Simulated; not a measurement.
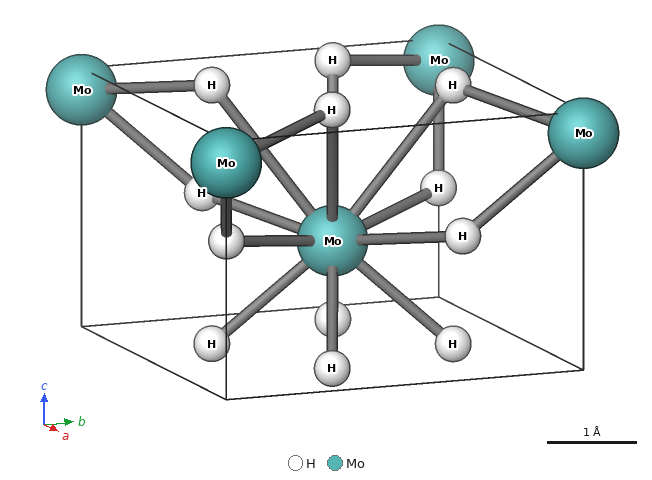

Crystal structure, ball-and-stick style, seen slightly off an axis. The wireframe shows the conventional unit cell. Cell: a = 4.36 Å, b = 4.36 Å, c = 2.99 Å, α = 90.00°, β = 90.00°, γ = 90.00°.

The structure comes from a structure type filled with these elements by a generator (whether the compound takes this form wasn't checked). Earlier steps of the study, as a rule a relaxation of our own, may have changed the cell and positions, so they can lie some per cent off the listed ones. The program was used for an electronic-structure calculation on it.

State composition, symmetry and coordination.

The material is MoH$_{4}$. It takes space group I4 (No. 79) on a body-centred tetragonal lattice. Content of the cell: 2 Mo, 8 H (Z = 2). Neighbours within bonding distance: Mo 12 and H 3. Not all metal-metal contacts are counted.

Calculation details: DFT PBE, scalar-relativistic, plane waves, PAW; wavefunction cutoff 420 eV, k-points about 0.16 Å⁻¹ apart, Gaussian smearing of 0.1 eV, no spin polarisation.

Predict the gap.

A metal: bands cross the Fermi level.

Give the Bader charge of each element.

Mo +1.10 e; H -0.28 e.

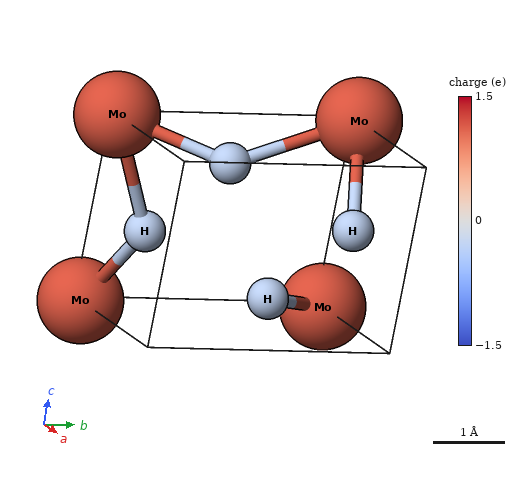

The atoms coloured by those charges. The run's cell of 5 atoms is drawn in a reduced setting, so axes and origin can differ from the first picture.

Does the calculation find this structure at rest?

Yes. All forces vanish to within 0.01 eV/Å. The pressure is 0.0 GPa, close to zero.

Timing: the PBE single point behind this (5 atoms in its input) took 2.3 min of wall time on one thread of Intel Xeon Platinum 8259CL (Skylake/Cascade Lake), with a peak memory of 0.72 GiB. Launch command: `dft run input.yaml --threads 1 --pin off --max-ram 2560MiB --backend cpu --events-out ev --progress --plain --runs-dir out`. The host was shared, and the program was a development build.
